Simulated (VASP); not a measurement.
# A VASP study of SrTiO3 (PBE): structure first, properties next, part 6 of 6

What structure does SrTiO3 take at this level, and what are its properties? The start is a cell from a database of measured crystal structures.

VASP 6.6.1; PBE; plane waves and PAW (Sr_sv, Ti_sv, O).

So far, gap on the k-mesh (eV): 1.88 in steps 2, 3, 4 and 6. The relaxed cell has a = 5.565, c = 7.900 Å (conventional setting).

## (7) Vibrations at Γ (PBE) (continued)

From OUTCAR (step 7):

```text
   NELECT =      80.0000    total number of electrons

  Total       -0.0570186     -0.0570186     -0.0433479      0.0000000     -0.0000000      0.0000000
  in kB       -0.7468705     -0.7468705     -0.5678018      0.0000000     -0.0000000      0.0000000
  external PRESSURE =      -0.6871809 kB  Pullay stress =       0.0000000 kB

 POSITION                                       TOTAL-FORCE (eV/Angst)
 -----------------------------------------------------------------------------------
      0.00000      2.78232      1.97505         0.000000      0.000000      0.000000
      2.78232      0.00000      1.97505        -0.000000      0.000000      0.000000
      0.00000      0.00000      0.00000         0.000000     -0.000000      0.000000
      0.00000      0.00000      3.95011         0.000000     -0.000000      0.000000
      0.00000      0.00000      1.97505         0.000000      0.000000      0.000000
      0.00000      0.00000      5.92516         0.000000     -0.000000      0.000000
      1.27915      4.06146     -0.00000        -0.001131     -0.001131      0.000000
      1.50317      1.27915      0.00000         0.001131     -0.001131      0.000000
      1.50317     -1.27915      3.95011         0.001131      0.001131     -0.000000
      1.27915      1.50317      3.95011        -0.001131      0.001131     -0.000000
 -----------------------------------------------------------------------------------
    total drift:                               -0.000000     -0.000000      0.000000

 Eigenvectors and eigenvalues of the dynamical matrix
 ----------------------------------------------------

   1 f  =   23.648586 THz   148.588451 2PiTHz  788.831936 cm-1    97.802651 meV
             X         Y         Z           dx          dy          dz
      0.000000  2.782315  1.975054     0.000000   -0.000000   -0.000000
      2.782315  0.000000  1.975054    -0.000000    0.000000   -0.000000
      0.000000  0.000000  0.000000    -0.000000    0.000000    0.000000
      0.000000  0.000000  3.950109     0.000000   -0.000000    0.000000
      0.000000  0.000000  1.975054     0.000000    0.000000   -0.410354
      0.000000  0.000000  5.925163     0.000000    0.000000    0.410354
      1.279148  4.061463 -0.000000    -0.287928    0.287928    0.000000
      1.503168  1.279148  0.000000    -0.287928   -0.287928    0.000000
      1.503168 -1.279148  3.950109     0.287928   -0.287928    0.000000
      1.279148  1.503168  3.950109     0.287928    0.287928   -0.000000

   2 f  =   15.135359 THz    95.098263 2PiTHz  504.861223 cm-1    62.594786 meV
             X         Y         Z           dx          dy          dz
      0.000000  2.782315  1.975054    -0.000000   -0.000000    0.023860
      2.782315  0.000000  1.975054    -0.000000   -0.000000    0.023860
      0.000000  0.000000  0.000000     0.000000    0.000000   -0.056763
      0.000000  0.000000  3.950109     0.000000    0.000000   -0.056763
      0.000000  0.000000  1.975054    -0.000000   -0.000000   -0.562485
      0.000000  0.000000  5.925163     0.000000   -0.000000   -0.562485
      1.279148  4.061463 -0.000000    -0.000000   -0.000000    0.299849
      1.503168  1.279148  0.000000     0.000000    0.000000    0.299849
      1.503168 -1.279148  3.950109    -0.000000    0.000000    0.299849
      1.279148  1.503168  3.950109     0.000000    0.000000    0.299849

   3 f  =   15.047052 THz    94.543415 2PiTHz  501.915622 cm-1    62.229578 meV
             X         Y         Z           dx          dy          dz
      0.000000  2.782315  1.975054    -0.023641    0.008653   -0.000000
      2.782315  0.000000  1.975054    -0.023641    0.008653    0.000000
      0.000000  0.000000  0.000000     0.051780   -0.026443   -0.000000
      0.000000  0.000000  3.950109     0.056615   -0.013231   -0.000000
      0.000000  0.000000  1.975054    -0.281977    0.103208   -0.000000
      0.000000  0.000000  5.925163    -0.281977    0.103208   -0.000000
      1.279148  4.061463 -0.000000     0.269257   -0.449617    0.000000
[...]
0.000000  0.000000  5.925163     0.000000   -0.000000   -0.000000
      1.279148  4.061463 -0.000000    -0.353553    0.353553   -0.000000
      1.503168  1.279148  0.000000     0.353553    0.353553   -0.000000
      1.503168 -1.279148  3.950109     0.353553   -0.353553    0.000000
      1.279148  1.503168  3.950109    -0.353553   -0.353553    0.000000

   6 f  =   12.738661 THz    80.039366 2PiTHz  424.915985 cm-1    52.682844 meV
             X         Y         Z           dx          dy          dz
      0.000000  2.782315  1.975054    -0.000000   -0.000000   -0.040453
      2.782315  0.000000  1.975054     0.000000    0.000000    0.040453
      0.000000  0.000000  0.000000     0.000000   -0.000000   -0.000000
      0.000000  0.000000  3.950109    -0.000000    0.000000    0.000000
      0.000000  0.000000  1.975054     0.000000   -0.000000   -0.000000
      0.000000  0.000000  5.925163    -0.000000    0.000000    0.000000
      1.279148  4.061463 -0.000000     0.352974    0.352974    0.000000
      1.503168  1.279148  0.000000     0.352974   -0.352974   -0.000000
      1.503168 -1.279148  3.950109    -0.352974   -0.352974   -0.000000
      1.279148  1.503168  3.950109    -0.352974    0.352974    0.000000

   7 f  =   12.736970 THz    80.028741 2PiTHz  424.859576 cm-1    52.675850 meV
             X         Y         Z           dx          dy          dz
      0.000000  2.782315  1.975054     0.000000    0.000000   -0.000000
      2.782315  0.000000  1.975054    -0.000000   -0.000000    0.000000
      0.000000  0.000000  0.000000    -0.000000    0.000000   -0.000000
      0.000000  0.000000  3.950109     0.000000   -0.000000    0.000000
      0.000000  0.000000  1.975054    -0.000000    0.000000    0.575855
      0.000000  0.000000  5.925163     0.000000   -0.000000   -0.575855
      1.279148  4.061463 -0.000000    -0.205177    0.205177   -0.000000
      1.503168  1.279148  0.000000    -0.205177   -0.205177    0.000000
      1.503168 -1.279148  3.950109     0.205177   -0.205177    0.000000
      1.279148  1.503168  3.950109     0.205177    0.205177   -0.000000

   8 f  =   12.724749 THz    79.951956 2PiTHz  424.451938 cm-1    52.625310 meV
             X         Y         Z           dx          dy          dz
      0.000000  2.782315  1.975054    -0.027987   -0.035489    0.000000
      2.782315  0.000000  1.975054     0.027987    0.035489   -0.000000
      0.000000  0.000000  0.000000    -0.000000    0.000000   -0.000000
      0.000000  0.000000  3.950109     0.000000   -0.000000    0.000000
      0.000000  0.000000  1.975054     0.308388   -0.391060    0.000000
      0.000000  0.000000  5.925163    -0.308388    0.391060   -0.000000
      1.279148  4.061463 -0.000000    -0.000000    0.000000    0.496470
      1.503168  1.279148  0.000000    -0.000000   -0.000000   -0.058681
      1.503168 -1.279148  3.950109     0.000000   -0.000000   -0.496470
      1.279148  1.503168  3.950109     0.000000    0.000000    0.058681

   9 f  =   12.724749 THz    79.951956 2PiTHz  424.451938 cm-1    52.625310 meV
             X         Y         Z           dx          dy          dz
      0.000000  2.782315  1.975054     0.035489   -0.027987   -0.000000
      2.782315  0.000000  1.975054    -0.035489    0.027987    0.000000
      0.000000  0.000000  0.000000     0.000000   -0.000000    0.000000
      0.000000  0.000000  3.950109    -0.000000    0.000000   -0.000000
      0.000000  0.000000  1.975054    -0.391060   -0.308388   -0.000000
      0.000000  0.000000  5.925163     0.391060    0.308388    0.000000
      1.279148  4.061463 -0.000000     0.000000   -0.000000   -0.058681
      1.503168  1.279148  0.000000    -0.000000   -0.000000   -0.496470
      1.503168 -1.279148  3.950109    -0.000000    0.000000    0.058681
      1.279148  1.503168  3.950109     0.000000    0.000000    0.496470
    [... 271 further lines ...]
      1.503168 -1.279148  3.950109     0.000000   -0.000000   -0.298829
      1.279148  1.503168  3.950109     0.000000   -0.000000   -0.298829

 ELASTIC MODULI CONTR FROM IONIC RELAXATION (kBar)
 Direction    XX          YY          ZZ          XY          YZ          ZX
 --------------------------------------------------------------------------------
 XX        -147.5194   -147.1382     99.5787     -0.0000     -0.0000      0.0000
 YY        -147.1382   -147.5194     99.5787     -0.0000     -0.0000      0.0000
 ZZ          99.5787     99.5787    -67.3047      0.0000      0.0000     -0.0000
 XY          -0.0000     -0.0000      0.0000     -8.2327      0.0000      0.0000
 YZ          -0.0000     -0.0000      0.0000      0.0000    -13.1682     -0.0000
 ZX           0.0000      0.0000     -0.0000      0.0000     -0.0000    -13.3006
 --------------------------------------------------------------------------------

[... 9 parts as in an earlier step ...]

[... 2 further parts left out ...]
```

Energies printed during the response cycles are not total energies of the cell.

Numbers from this step:

| Property | Result |
| --- | --- |
| bands | 50 |
| irreducible k-points | 30 |
| pressure of the cell | -0.06872 GPa |
| largest force of the cell | 0.001599 eV/Å |
| Fermi energy | 4.188 eV |
| valence top at k | 0, 0, 0 |
| gap on the k-mesh | 1.879 eV |

Transverse limit, no LO-TO splitting. The modes at Γ (shares of kinetic energy by element, %) (negative means imaginary):

| mode | frequency (cm⁻¹) | symmetry | Sr % | Ti % | O % |
| --- | --- | --- | --- | --- | --- |
| 1 | -132.7 | A2u | 1 | 37 | 61 |
| 2 | -131.3 | Eu | 2 | 36 | 62 |
| 3 | -131.3 | Eu | 2 | 36 | 62 |
| 4 | -19.8 | Eg | 0 | 0 | 100 |
| 5 | -19.8 | Eg | 0 | 0 | 100 |
| 6 | -1.6 | acoustic | 47 | 28 | 26 |
| 7 | -0.5 | acoustic | 47 | 26 | 27 |
| 8 | -0.5 | acoustic | 47 | 26 | 27 |
| 9 | 96.5 | A1g | 0 | 0 | 100 |
| 10 | 130.4 | Eg | 99 | 0 | 1 |
| 11 | 130.4 | Eg | 99 | 0 | 1 |
| 12 | 135.9 | Bg | 100 | 0 | 0 |
| 13 | 148.7 | Eu | 50 | 38 | 12 |
| 14 | 148.7 | Eu | 50 | 38 | 12 |
| 15 | 154.9 | A2u | 52 | 34 | 14 |
| 16 | 243.3 | Eu | 0 | 0 | 100 |
| 17 | 243.3 | Eu | 0 | 0 | 100 |
| 18 | 247.4 | Bu | 0 | 0 | 100 |
| 19 | 414.4 | A1u | 0 | 100 | 0 |
| 20 | 414.9 | Eu | 0 | 100 | 0 |
| 21 | 414.9 | Eu | 0 | 100 | 0 |
| 22 | 424.5 | Eg | 0 | 0 | 100 |
| 23 | 424.5 | Eg | 0 | 0 | 100 |
| 24 | 424.9 | A2g | 0 | 0 | 100 |
| 25 | 424.9 | Bg | 0 | 0 | 100 |
| 26 | 429.5 | Bg | 0 | 0 | 100 |
| 27 | 501.9 | Eu | 0 | 1 | 99 |
| 28 | 501.9 | Eu | 0 | 1 | 99 |
| 29 | 504.9 | A2u | 0 | 1 | 99 |
| 30 | 788.8 | A2g | 0 | 0 | 100 |

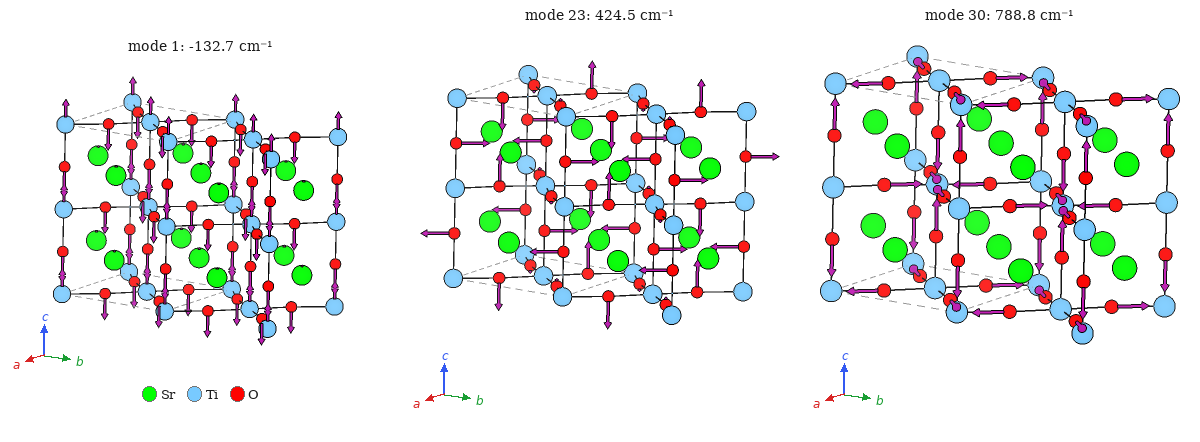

Displacement patterns of modes 1, 23 and 30 at Γ; arrows are exaggerated. 1×2×1 conventional cells are drawn. Some periodic images of atoms are drawn too.

The three acoustic modes lie within 1.6 cm⁻¹ of zero, but 5 optical modes are imaginary, so the cell is a saddle point and not a minimum. By the characters of their eigenvectors the optical modes sort into (cm⁻¹) Raman active: Eg 20i, A1g 97, Eg 130, Bg 136, Eg 424, Bg 425, Bg 429; infrared active: A2u 133i, Eu 131i, Eu 149, A2u 155, Eu 243, Eu 415, Eu 502, A2u 505; silent: Bu 247, A1u 414, A2g 425, A2g 789. B labels carry no number here, since it depends on the setting of the axes. With a centre of inversion no mode is active in both.

## (8) Dielectric tensor and Born charges (PBE)

The response to a static field gives the electronic dielectric tensor and the Born charges. It needs tightly converged orbitals, hence the small EDIFF.

Input file INCAR:

```
SYSTEM = SrTiO3
PREC = Accurate
ENCUT = 520
EDIFF = 1E-08
NELM = 100
ISMEAR = 0
SIGMA = 0.01
LREAL = .FALSE.
ALGO = Normal
GGA = PE
NBANDS = 50
LASPH = .TRUE.
LORBIT = 11
LWAVE = .FALSE.
LCHARG = .FALSE.
KPAR = 8
LEPSILON = .TRUE.
```

Input file POSCAR:

```
SrTiO3
1.0
   -2.7823153372      2.7823153372      3.9501085157
    2.7823153372     -2.7823153372      3.9501085157
    2.7823153372      2.7823153372     -3.9501085157
Sr Ti O
2 2 6
Direct
    0.7500000000      0.2500000000      0.5000000000
    0.2500000000      0.7500000000      0.5000000000
    0.0000000000      0.0000000000      0.0000000000
    0.5000000000      0.5000000000      0.0000000000
    0.2500000000      0.2500000000      0.0000000000
    0.7500000000      0.7500000000      0.0000000000
    0.7298711108      0.2298711108      0.9597422216
    0.2298711108      0.2701288892      0.5000000000
    0.2701288892      0.7701288892      0.0402577784
    0.7701288892      0.7298711108      0.5000000000
```

Input file KPOINTS:

```
Automatic mesh
0
Gamma
13 13 13
0 0 0
```

The projector-augmented-wave data sets are Sr_sv, Ti_sv and O (PBE family, release 64).

Command:

```
$ mpirun -np 8 vasp_std
```

Output:

```text
[... set-up lines as in an earlier step ...]
 entering main loop
       N       E                     dE             d eps       ncg     rms          rms(c)
DAV:   1     0.985795446379E+03    0.98580E+03   -0.40327E+04 19600   0.174E+03
DAV:   2     0.484716407781E+02   -0.93732E+03   -0.88317E+03 21606   0.503E+02
DAV:   3    -0.935502291199E+02   -0.14202E+03   -0.13915E+03 25834   0.186E+02
DAV:   4    -0.100816023418E+03   -0.72658E+01   -0.72501E+01 29196   0.420E+01
[...]
DAV:  20    -0.802151869266E+02    0.12440E-06   -0.58661E-08 23678   0.149E-03    0.886E-04
DAV:  21    -0.802151868728E+02    0.53862E-07   -0.26515E-08 15656   0.793E-04    0.259E-04
DAV:  22    -0.802151868668E+02    0.59590E-08   -0.28402E-09 11160   0.328E-04
   1 F= -.80215187E+02 E0= -.80215187E+02  d E =-.334910E-42
 Linear response reoptimize wavefunctions to high precision
DAV:   1    -0.802151868635E+02    0.32924E-08   -0.15261E-09 11104   0.274E-04
DAV:   2    -0.802151868636E+02   -0.37289E-10   -0.77676E-10 11048   0.154E-04
 Linear response G [H, r] |phi>, progress :
  Direction:   1
       N       E                     dE             d eps       ncg     rms
RMM:   1    -0.352532641004E+03   -0.35253E+03   -0.41347E+03 27178   0.740E+02
RMM:   2    -0.288946081164E+03    0.63587E+02   -0.24457E+02 36155   0.748E+01
RMM:   3    -0.297132614299E+03   -0.81865E+01   -0.66074E+01 49208   0.250E+01
RMM:   4    -0.298727914796E+03   -0.15953E+01   -0.17118E+01 53442   0.119E+01
[...]
RMM:  36    -0.299870875820E+03   -0.10598E-03   -0.33791E-04 53081   0.386E-02
RMM:  37    -0.299871086865E+03   -0.21104E-03   -0.11278E-03 53268   0.374E-02
RMM:  38    -0.299871107343E+03   -0.20478E-04    0.78433E-04 53333   0.364E-02
 Linear response G [H, r] |phi>, progress :
  Direction:   2
       N       E                     dE             d eps       ncg     rms
RMM:   1    -0.355730502340E+03   -0.35573E+03   -0.41504E+03 27363   0.738E+02
RMM:   2    -0.293519753680E+03    0.62211E+02   -0.24483E+02 36077   0.740E+01
RMM:   3    -0.301926809435E+03   -0.84071E+01   -0.68908E+01 49257   0.249E+01
RMM:   4    -0.303527001637E+03   -0.16002E+01   -0.17860E+01 53243   0.119E+01
[...]
RMM:  35    -0.304682779313E+03   -0.77405E-04   -0.37432E-04 53034   0.364E-02
RMM:  36    -0.304682907080E+03   -0.12777E-03   -0.31925E-04 53140   0.353E-02
RMM:  37    -0.304682980585E+03   -0.73505E-04   -0.45386E-04 53209   0.343E-02
 Linear response G [H, r] |phi>, progress :
  Direction:   3
       N       E                     dE             d eps       ncg     rms
RMM:   1    -0.289320765429E+03   -0.28932E+03   -0.34846E+03 28388   0.733E+02
RMM:   2    -0.291927138373E+03   -0.26064E+01   -0.22792E+02 36416   0.677E+01
RMM:   3    -0.299450261954E+03   -0.75231E+01   -0.64302E+01 48148   0.222E+01
[...]
RMM:   1    -0.175933645665E+01   -0.17593E+01   -0.68093E+00 35949   0.100E+01
RMM:   2    -0.189829555279E+01   -0.13896E+00   -0.34100E-01 40895   0.229E+00
RMM:   3    -0.191900326870E+01   -0.20708E-01   -0.15115E-01 50340   0.915E-01
RMM:   4    -0.192326286752E+01   -0.42596E-02   -0.44467E-02 53024   0.496E-01
[...]
RMM:  31    -0.192719114571E+01   -0.55613E-06   -0.13034E-05 44144   0.250E-03
RMM:  32    -0.192719178969E+01   -0.64397E-06   -0.13915E-05 43858   0.242E-03
RMM:  33    -0.192719224227E+01   -0.45258E-06   -0.11292E-05 43688   0.235E-03
 change of polarisation eV/A/(eV/A) component  2 :     0.219     3.854    -0.598
 dielectric tensor                  component  2 :     0.324     6.702    -0.885
 Linear response to external field (no local field effect), progress :
  Direction:   3
       N       E                     dE             d eps       ncg     rms          rms(c)
RMM:   1    -0.167676640526E+01   -0.16768E+01   -0.62969E+00 35907   0.971E+00
RMM:   2    -0.182164343908E+01   -0.14488E+00   -0.32247E-01 40012   0.212E+00
RMM:   3    -0.184087823818E+01   -0.19235E-01   -0.14409E-01 48529   0.844E-01
RMM:   4    -0.184510720939E+01   -0.42290E-02   -0.42708E-02 51591   0.444E-01
[...]
RMM:  31    -0.184877653325E+01   -0.61883E-06   -0.23977E-05 41569   0.249E-03
RMM:  32    -0.184877745190E+01   -0.91864E-06   -0.18218E-05 41327   0.242E-03
RMM:  33    -0.184877797119E+01   -0.51930E-06   -0.20782E-05 41125   0.235E-03
 change of polarisation eV/A/(eV/A) component  3 :    -0.460    -0.598     3.697
 dielectric tensor                  component  3 :    -0.681    -0.885     6.470
 Linear response to external field, progress :
  Direction:   1
       N       E                     dE             d eps       ncg     rms          rms(c)
RMM:   1    -0.168211084126E+01   -0.16821E+01   -0.63692E+00 62380   0.100E+01
RMM:   2    -0.181480951800E+01   -0.13270E+00   -0.33127E-01 71348   0.228E+00    0.197E+00
RMM:   3    -0.181283973396E+01    0.19698E-02   -0.17195E-01 73971   0.155E+00    0.122E+00
RMM:   4    -0.186522439993E+01   -0.52385E-01   -0.85233E-02 76536   0.122E+00    0.457E-01
[...]
RMM:  21    -0.191356730742E+01   -0.63301E-05   -0.59833E-05 88034   0.656E-03    0.593E-03
RMM:  22    -0.191357415989E+01   -0.68525E-05   -0.55681E-05 87028   0.567E-03    0.618E-03
RMM:  23    -0.191358070769E+01   -0.65478E-05   -0.46076E-05 86584   0.501E-03    0.615E-03
 change of polarisation eV/A/(eV/A) component  1 :     3.608     0.027    -0.524
 dielectric tensor                  component  1 :     6.338     0.040    -0.776
 Linear response to external field, progress :
  Direction:   2
       N       E                     dE             d eps       ncg     rms          rms(c)
RMM:   1    -0.168211311413E+01   -0.16821E+01   -0.63692E+00 62380   0.100E+01
RMM:   2    -0.181481043878E+01   -0.13270E+00   -0.33131E-01 71343   0.228E+00    0.197E+00
RMM:   3    -0.181284282409E+01    0.19676E-02   -0.17195E-01 73969   0.155E+00    0.122E+00
RMM:   4    -0.186522219318E+01   -0.52379E-01   -0.85232E-02 76538   0.122E+00    0.457E-01
[...]
RMM:  21    -0.191366043392E+01    0.89688E-05   -0.63521E-05 89542   0.664E-03    0.132E-03
RMM:  22    -0.191368247802E+01   -0.22044E-04   -0.51143E-05 87790   0.582E-03    0.714E-04
RMM:  23    -0.191369706727E+01   -0.14589E-04   -0.50087E-05 89301   0.509E-03    0.463E-04
```

Wall time 51 min (8 MPI ranks of Intel Xeon 6975P-C (Granite Rapids), shared host).

The run was cut off at its time limit.

More ranks or a longer limit would be the way on.

## (9) Summary of results

* relaxed volume: 12.23 Å³/atom
* relaxed conventional cell a, b, c: 5.565, 5.565, 7.900 Å
* space group after relaxing, within 0.02 Å: I4/mcm (No. 140)
* band gap: 1.88 eV, indirect (least direct gap of that run 1.88 eV)
* gap among the points of the DOS mesh alone, an upper bound: 1.88 eV
* highest zone-centre mode: 789 cm⁻¹
* imaginary zone-centre modes: 5, down to 133i cm⁻¹

**Reading.** With PBE, SrTiO3 relaxes to 12.23 Å³/atom in space group I4/mcm (held by the symmetry of the run) and has an indirect gap of 1.88 eV. Against the listed cell the volume lies +3.3 % (a +1.0 %, c +1.3 %). Not obtained: dielectric tensor and Born charges (PBE), because the run hit its time limit. Band structure (PBE): On this path the gap is nearly direct (within 0.01 eV), 1.88 eV, with the valence top between Γ and X and the conduction bottom at Γ. Vibrations at Γ (PBE): The highest mode in this list at Γ, 788.8 cm⁻¹, is mostly motion of O (100 % of the kinetic energy). 5 modes are imaginary, down to 132.7i cm⁻¹: the energy falls along them. Semilocal functionals usually underestimate gaps. Spin-orbit coupling is left out; it would split some degenerate bands. Imaginary modes at Γ mean that the cell would distort to a lower symmetry. No search among competing phases was made, and a listed structure need not be the one stable at ambient conditions. All values are for a static lattice at zero temperature.

[Lines on the potential files, build, host, timing and source positions are cut from VASP's logs without a mark.]

[Logs are printed without paths, hosts, clocks, repeated set-up lines and the standing remarks that a program may print on its own settings, such as how far it seeks lower states.]

[Hosts, paths, dates, database ids (printed as entryN), source tags and the programs' standing remarks are cut or masked in the printed files.]

[A measured line is paired with the nearest computed mode of its activity, which favours agreement.]

[In band tables of VASP the shares of atoms and orbitals are scaled to a sum of 1 inside the atoms' spheres.]
